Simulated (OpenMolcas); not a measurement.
# Pd⁵⁺ among point charges: CASSCF and CASPT2 levels and susceptibility

Aim: the splitting of the states of Pd⁵⁺ in the field of 6 point charges, its lowest levels with spin-orbit coupling and its magnetic susceptibility.

Method: state-averaged CASSCF and CASPT2, spin-orbit coupling by RASSI with atomic mean-field integrals. Code: OpenMolcas 26.06.

### Step 1. What is computed

* Species: Pd⁵⁺ (palladium, Z = 46, 41 electrons)
* Basis: ANO-RCC-VDZP [6s5p3d1f], 43 functions
* Scalar Hamiltonian: DKH2, point nucleus
* Inactive shells: 1s 2s 2p 3s 3p 3d 4s 4p
* Active space: 5 electrons in 5 orbitals (4d)
* Some configurations of this space: 4d⁵
* Orbitals: optimised for each spin and parity, averaged over all roots

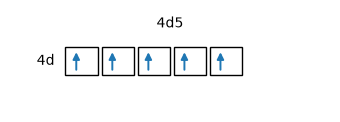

The shells outside the core, filled by Hund's rule for the drawing.

The ion sits among 6 point charges of -1.7 e arranged as an octahedron (Oh), 1.68 Å from the ion.

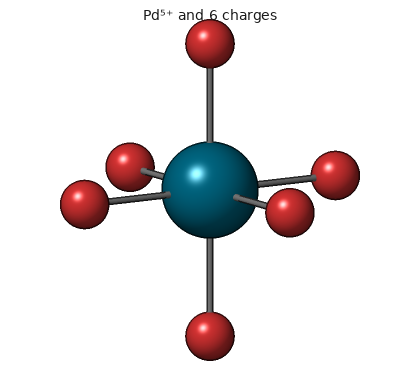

The ion and the point charges (red).

The work runs as a chain of OpenMolcas steps in one folder; each step below is one input file. Labels, J, g values, rates, χT and fits are worked out afterwards by a script from the matrices that RASSI stores. The input lists half of the charges; inversion (Group=XYZ) makes the rest.

### Step 2. GATEWAY and SEWARD: basis and integrals

a.inp

```
&GATEWAY
Coord
1

Pd 0.0 0.0 0.0
Basis=ANO-RCC-VDZP
Group=XYZ
NoMove
AngMom=0.0 0.0 0.0
AMFI
XField
3 Angstrom 0
1.680000 0.000000 0.000000 -1.700000
0.000000 1.680000 0.000000 -1.700000
0.000000 0.000000 1.680000 -1.700000
&SEWARD
```

The run is started by

```sh
$ OMP_NUM_THREADS=1 MOLCAS_MEM=1689 MOLCAS_PROJECT=a pymolcas a.inp > a.log
```

Output:

```text
Basis set label: PD.ANO-RCC...6S5P3D1F.

      Electronic valence basis set:
      ------------------
      Associated Effective Charge  46.000000 au
      Associated Actual Charge     46.000000 au
      Nuclear Model: Point charge

      Shell  nPrim  nBasis  Cartesian Spherical Contaminant
         s      21       6        X
         p      18       5        X
         d      13       3                 X
         f       6       1                 X
                  Relativistic Douglas-Kroll-Hess integrals:
                    - DKH order of Hamiltonian: 2
                    - DKH order of Properties : 0
                  Atomic mean-field integrals
```

### Step 3. CASSCF: sextets of even parity, 1 root

a.inp

```
&RASSCF
FileOrb=start.orb
Symmetry=1
Spin=6
nActEl=5 0 0
Inactive=9 9
Ras2=5 0
CIRoot=1 1 1
SDav=1
CIMx=300
Iter=120 100
PrWF=0.3
OrbListing=Nothing
MaxOrb=0
>>> COPY $Project.JobIph JOB001
```

start.orb holds the contracted functions of the basis, ordered by shell, or the orbitals of the step before.

Output:

```text
Wave function specifications:
      -----------------------------

      Number of closed shell electrons          36
      Number of electrons in active shells       5
      Max number of holes in RAS1 space          0
      Max nr of electrons in RAS3 space          0
      Number of inactive orbitals               18
      Number of active orbitals                  5
      Number of secondary orbitals              20
      Spin quantum number                      2.5
      State symmetry                             1
Orbital specifications:
      -----------------------

      Symmetry species                           1   2
                                                ag  au
      Frozen orbitals                            0   0
      Inactive orbitals                          9   9
      Active orbitals                            5   0
      RAS1 orbitals                              0   0
      RAS2 orbitals                              5   0
      RAS3 orbitals                              0   0
      Secondary orbitals                         7  13
      Deleted orbitals                           0   0
      Number of basis functions                 21  22
      Number of CSFs                             1
      Number of root(s) required                 1
      Iter CI   SX   CI       RASSCF       Energy    max ROT     max BLB   max BLB  Level Ln srch  Step   QN
          iter iter root      energy       change     param      element    value   shift minimum  type update
 Nr of preliminary CI iterations:   1
      Total energies have been shifted. Add                -5000.00 au
        1   1    7    1   -50.96708093    0.00E+00   2.62E-01*   9  12 2  7.42E-01*  0.00   0.00    SX    NO
        2   1    6    1   -51.96664181   -1.00E+00*  4.26E-02    9  15 2  1.84E-01*  0.10   0.00    SX    NO
        3   1    6    1   -51.99452845   -2.79E-02*  2.11E-03    9  15 2  2.49E-02*  0.12   0.00    SX    NO
        4   1    5    1   -51.99482672   -2.98E-04*  6.55E-04    9  15 2  1.77E-03*  0.12   0.00    SX    NO
        5   1    4    1   -51.99483160   -4.88E-06*  4.97E-05    7  13 2  4.61E-04*  0.12   1.07    QN   YES
        6   1    4    1   -51.99483171   -1.06E-07*  7.03E-06    9  15 2 -8.02E-05   0.12   0.87    QN   YES
        7   1    3    1   -51.99483171   -2.84E-09   2.87E-07    9  15 2 -1.33E-06   0.12   1.00    QN   YES
      Convergence after  7 iterations
        8   1    3    1   -51.99483171   -1.00E-11   2.87E-07    9  19 2  2.22E-07   0.12   1.00    QN   YES
      Natural orbitals and occupation numbers for root  1
      sym 1:   1.000000   1.000000   1.000000   1.000000   1.000000
::    RASSCF root number  1 Total energy:  -5051.99483171
```

### Step 4. Reference wave functions, quartets of even parity, 24 roots

a.inp

```
&RASSCF
FileOrb=start.orb
Symmetry=1
Spin=4
nActEl=5 0 0
Inactive=9 9
Ras2=5 0
CIRoot=24 24 1
SDav=24
CIMx=300
Iter=120 100
PrWF=0.3
OrbListing=Nothing
MaxOrb=0
>>> COPY $Project.JobIph JOB002
```

Output (excerpt; [...] marks lines left out):

```text
[...]
      Number of active orbitals                  5
[...]
      Spin quantum number                      1.5
[...]
      Active orbitals                            5   0
[...]
      Number of CSFs                            24
      Number of root(s) required                24
[...]
      Convergence after  6 iterations
[...]
      Natural orbitals and occupation numbers for root  1
      sym 1:   1.008737   1.907686   0.091863   1.008265   0.983449
      Natural orbitals and occupation numbers for root  2
      sym 1:   1.002092   1.000336   0.083908   1.916075   0.997589
      Natural orbitals and occupation numbers for root  3
      sym 1:   1.907563   1.008902   0.983283   1.008272   0.091980
::    RASSCF root number  1 Total energy:  -5051.87440622
::    RASSCF root number  2 Total energy:  -5051.87440622
::    RASSCF root number  3 Total energy:  -5051.87440622
[...]
::    RASSCF root number 21 Total energy:  -5051.74166625
::    RASSCF root number 22 Total energy:  -5051.72485701
::    RASSCF root number 23 Total energy:  -5051.72485701
::    RASSCF root number 24 Total energy:  -5051.72485701
```

### Step 5. CASSCF: doublets of even parity, 75 roots

a.inp

```
&RASSCF
FileOrb=start.orb
Symmetry=1
Spin=2
nActEl=5 0 0
Inactive=9 9
Ras2=5 0
CIRoot=75 75 1
SDav=75
CIMx=300
Iter=120 100
PrWF=0.3
OrbListing=Nothing
MaxOrb=0
>>> COPY $Project.JobIph JOB003
```

Output (excerpt; [...] marks lines left out):

```text
[...]
      Number of active orbitals                  5
[...]
      Spin quantum number                      0.5
[...]
      Active orbitals                            5   0
[...]
      Number of CSFs                            75
      Number of root(s) required                75
[...]
      Convergence after  6 iterations
[...]
      Natural orbitals and occupation numbers for root  1
      sym 1:   1.880772   1.040436   0.067524   1.874096   0.137171
      Natural orbitals and occupation numbers for root  2
      sym 1:   1.028231   1.881705   0.122409   1.893933   0.073721
      Natural orbitals and occupation numbers for root  3
      sym 1:   1.895957   1.889357   0.119264   1.022197   0.073226
::    RASSCF root number  1 Total energy:  -5051.83123906
::    RASSCF root number  2 Total energy:  -5051.83123906
::    RASSCF root number  3 Total energy:  -5051.83123906
[...]
::    RASSCF root number 27 Total energy:  -5051.73303709
::    RASSCF root number 28 Total energy:  -5051.73303709
::    RASSCF root number 29 Total energy:  -5051.73248387
::    RASSCF root number 30 Total energy:  -5051.73248387
```

### Step 6. State interaction with spin-orbit coupling

a.inp

```
&RASSI
NrOfJobIphs=3 1 24 75
1
1 2 3 4 5 6 7 8 9 10 11 12 13 14 15 16 17 18 19 20 21 22 23 24
1 2 3 4 5 6 7 8 9 10 11 12 13 14 15 16 17 18 19 20 21 22 23 24 25 26 27
28 29 30 31 32 33 34 35 36 37 38 39 40 41 42 43 44 45 46 47 48 49 50 51
52 53 54 55 56 57 58 59 60 61 62 63 64 65 66 67 68 69 70 71 72 73 74 75
IphNames
JOB001
JOB002
JOB003
EJob
SpinOrbit
DIPRint=1.0
SOCoupling=1000.0
Subsets=2
Property=9
'ANGMOM' 1 'ANGMOM' 2 'ANGMOM' 3 'MLTPL  1' 1 'MLTPL  1' 2 'MLTPL  1' 3
'AMFI' 1 'AMFI' 2 'AMFI' 3
SOProperty=3
'ANGMOM' 1 'ANGMOM' 2 'ANGMOM' 3
```

Output (excerpt; [...] marks lines left out):

```text
SPIN-FREE ENERGIES:
  (Shifted by EMIN (a.u.) =      -5051.9948317107)
 SF State       Relative EMIN(au)   Rel lowest level(eV)    D:o, cm**(-1)      L_eff
     1             0.0000000000        0.0000000000              0.0000         0.0
     2             0.1204254862        3.2769444199          26430.3392         3.3
     3             0.1204254862        3.2769444199          26430.3392         3.3
     4             0.1204254862        3.2769444199          26430.3392         3.3
     5             0.1406652443        3.8276962929          30872.4526         3.8
     6             0.1406652443        3.8276962929          30872.4526         3.8
     7             0.1406652443        3.8276962929          30872.4526         3.8
     8             0.1502926348        4.0896709348          32985.4206         4.0
     9             0.1502926348        4.0896709348          32985.4206         4.0
    10             0.1507312507        4.1016062831          33081.6857         4.0
[...]
Eigenvalues of complex Hamiltonian:
   -----------------------------------
  (Shifted by EMIN (a.u.) =      -5051.9948317107)
 SO State       Relative EMIN(au)   Rel lowest level(eV)    D:o, cm**(-1)     J-value
     1            -0.0026247389        0.0000000000              0.0000         2.0
     2            -0.0026247389        0.0000000000              0.0000         2.0
     3            -0.0026180061        0.0001832087              1.4777         2.2
     4            -0.0026180061        0.0001832087              1.4777         1.9
     5            -0.0026180061        0.0001832087              1.4777         2.0
     6            -0.0026180061        0.0001832087              1.4777         1.8
     7             0.1117644163        3.1126874839          25105.5177         3.0
     8             0.1117644163        3.1126874839          25105.5177         3.0
     9             0.1162086979        3.2336225469          26080.9247         3.1
    10             0.1162086979        3.2336225469          26080.9247         3.1
    11             0.1162086979        3.2336225469          26080.9247         3.1
[...]
```

These steps took 19 s in all on 1 thread of Arm Neoverse V2, shared host.

States without spin-orbit coupling:

```
state  degeneracy  E (cm-1)  free-ion L (%)
  6A1           1         0         S (100)
  4T1           3     26430          G (66)
  4T2           3     30872          G (86)
   4E           2     32985         G (100)
  4A1           1     33082         G (100)
  2T2           3     35904          I (44)
  4T2           3     38179          D (83)
   4E           2     40702         D (100)
  2A2           1     41462          I (68)
  2T1           3     41993          I (72)
  2T2           3     43161          I (68)
  4T1           3     44158          P (66)
   2E           2     44799          I (73)
  2A1           1     47285          I (99)
  2T2           3     49947          I (53)
   2E           2     50287          D (57)
  2T1           3     51262          F (49)
  2T2           3     54811          G (48)
  4T1           3     55459          F (93)
  4A2           1     55563         F (100)
  2A1           1     57402          G (98)
  2T1           3     57457          H (72)
   2E           2     57579          G (73)
  2A2           1     58243          F (72)
```

With spin-orbit coupling:

```csv
E (cm-1),Degeneracy,Label,2S+1,g
0.0,2,Γ7,6,3.33 3.33 3.33
1.5,4,Γ8,6,
25106,2,Γ7,4,2.38 2.38 2.38
26081,4,Γ8,4,
26392,4,Γ8,4,
26952,2,Γ6,4,2.78 2.78 2.78
29764,2,Γ7,4,1.87 1.87 1.87
30344,4,Γ8,4,
31227,2,Γ6,4,4.16 4.16 4.16
31378,4,Γ8,4,
32637,4,Γ8,4,
32800,2,Γ7,4,2.21 2.21 2.21
33150,2,Γ6,4,1.05 1.05 1.05
33193,4,Γ8,4,
35167,2,Γ7,2,2.62 2.62 2.62
36848,4,Γ8,4,
37051,4,Γ8,2,
37338,2,Γ6,4,2.47 2.47 2.47
38844,4,Γ8,4,
38996,2,Γ7,4,2.88 2.88 2.88
39909,2,Γ7,4,1.30 1.30 1.30
40008,4,Γ8,4,
40783,2,Γ6,4,0.94 0.94 0.94
41685,4,Γ8,2,
```

The table of states holds 24 of 43 computed; the rest, higher up, is left out. Principal g values are given for doublets only; a zero marks a field direction without first-order Zeeman splitting.

Powder χT (cm³ K/mol): 4.13 at 2 K, 4.32 at 5 K, 4.35 at 10 K, 4.35 at 20 K, 4.36 at 50 K, 4.36 at 100 K, 4.36 at 150 K, 4.36 at 200 K, 4.36 at 250 K, 4.36 at 300 K.

A ligand-field fit to the states below 45000 cm-1 gives 10Dq = 9474 cm-1, B = 1079 cm-1 and C = 4414 cm-1 (C/B = 4.09), with a deviation of 100 cm-1.

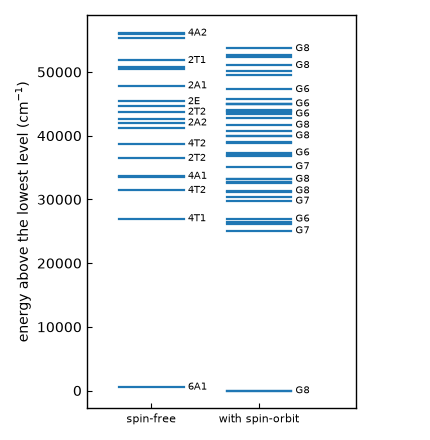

The states in the field without (left) and with (right) spin-orbit coupling.

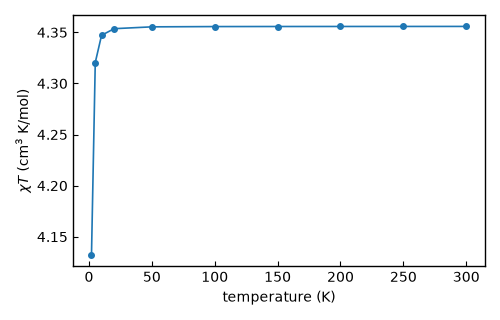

χT against temperature.

(Continued in part 2 of 2.)
